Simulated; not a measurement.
# The gap of 1T-CdBr₂ stack of four layers as spectra show it

1T-CdBr₂ stack of four layers, a = 3.916 Å in the plane. A PBEsol calculation by the program (a plane-wave cutoff of 420 eV and 12 × 12 × 1 k-points). Each shell's density of states is weighted with its atomic cross section and its angular factor (unpolarised light, analyser at 60°) and broadened (Gaussian of 0.1 eV, Lorentzian of 0.2 eV). Atoms further below the surface count less. The inverse spectrum is the broadened density of empty states without matrix elements.

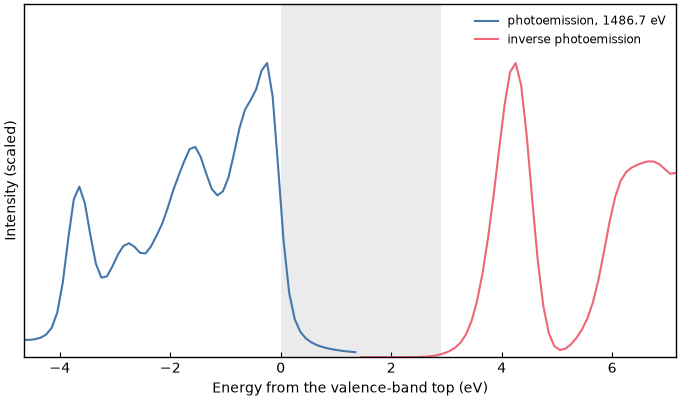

The levels leave a gap of 2.9 eV (shaded). Read at a tenth of each curve's maximum in the plot, the two spectra stand 3.1 eV apart: broadening carries the photoemission edge 0.3 eV into the gap and the inverse spectrum sets in 0.5 eV above the lowest empty state, since few states lie there. By the density of states the highest filled states are nearly all Br 4p (95 %); the lowest empty ones are a mix of Cd 5s (56 %) and Br 4p (33 %).

PBEsol as a rule gives too small a gap.

Measured cost: 1.7 min on 4 threads of Arm Neoverse V1, shared host (SCF, states at listed k-points and DOS, PBEsol, CdBr2, 12 atoms, k-mesh 12×12×1, cutoff 420 eV).
